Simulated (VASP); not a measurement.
**HfO2: density, localisation and related maps**

```
Hf O
1.0
     5.09975    0.00000    0.00000
     0.00000    5.09975    0.00000
     0.00000    0.00000    5.09975
Hf O
4 8
Direct
  0.00000 0.00000 0.00000
  0.50000 0.50000 0.00000
  0.50000 0.00000 0.50000
  0.00000 0.50000 0.50000
  0.75000 0.25000 0.25000
  0.25000 0.75000 0.25000
  0.25000 0.25000 0.75000
  0.75000 0.75000 0.75000
  0.25000 0.25000 0.25000
  0.75000 0.75000 0.25000
  0.75000 0.25000 0.75000
  0.25000 0.75000 0.75000
```

Space group Fm-3m; computed pressure about −4 GPa in this cell.

All numbers below come from Kohn-Sham DFT of a periodic cell, B3LYP5, VASP PAW PBE potentials, recommended in VASP.

In a PAW calculation such maps are meaningful between the atoms, not at the nuclei.

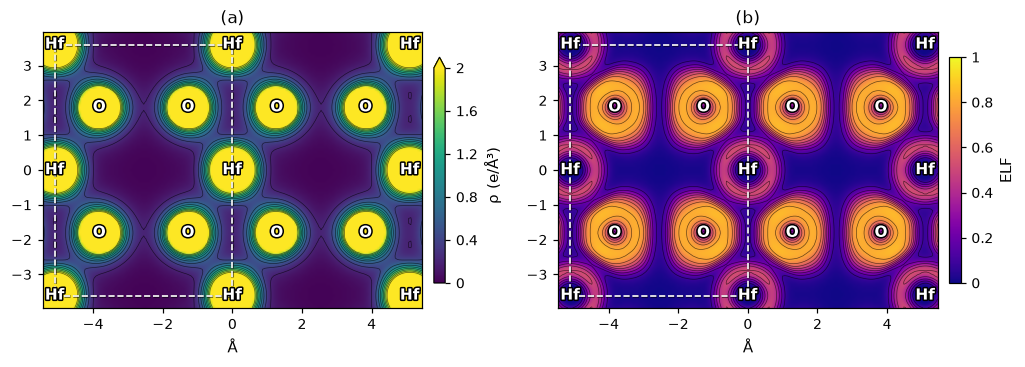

Figure 1. (a) valence electron density; (b) ELF on the (011) plane of the conventional cell.

Q: Describe what can be read from this map.

A:
- The plane passes through Hf and O nuclei.
- Hf–O (2.21 Å): ρ at the midpoint is about 0.48 e/Å³; the ELF peaks at about 0.85 in the valence shell of O, 0.6 Å from its nucleus, and drops to about 0.20 between the two atoms; no localised pair shows between them.
- Between the atoms the lowest density in this plane is 0.02 e/Å³.
- The features right at Hf lie inside the PAW spheres, where the map follows smoothed inner orbitals and isn't to be read closely.

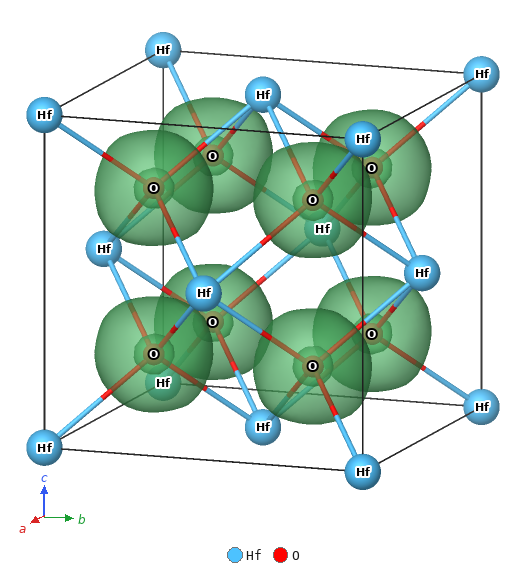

Figure 2. Isosurface of the ELF at 0.65 (green), seen slightly off an axis. Only the valence region is drawn (cores and ρ < 0.01 e/Å³ removed). Sticks mark near contacts.

Q: What do the ELF domains correspond to?

A: The ELF exceeds this value in eight regions wrapped around O (the valence shell of each), counted in one cell of 12 atoms. Any copies at cell faces, edges or corners count once.

Q: Does the calculation make it a metal, or give it a gap?

A: It is gapped, with a Kohn–Sham gap of 5.9 eV on the k-point mesh (the band edges may lie off the mesh, which would make the gap smaller).

The B3LYP5 single point behind this (3 atoms in its input) took 30 min of wall time on one MPI rank of Intel Xeon Platinum 8259CL (Skylake/Cascade Lake). The command was `mpirun -np 1 vasp_std > vasp.out`. The host was shared, so the time is rough.
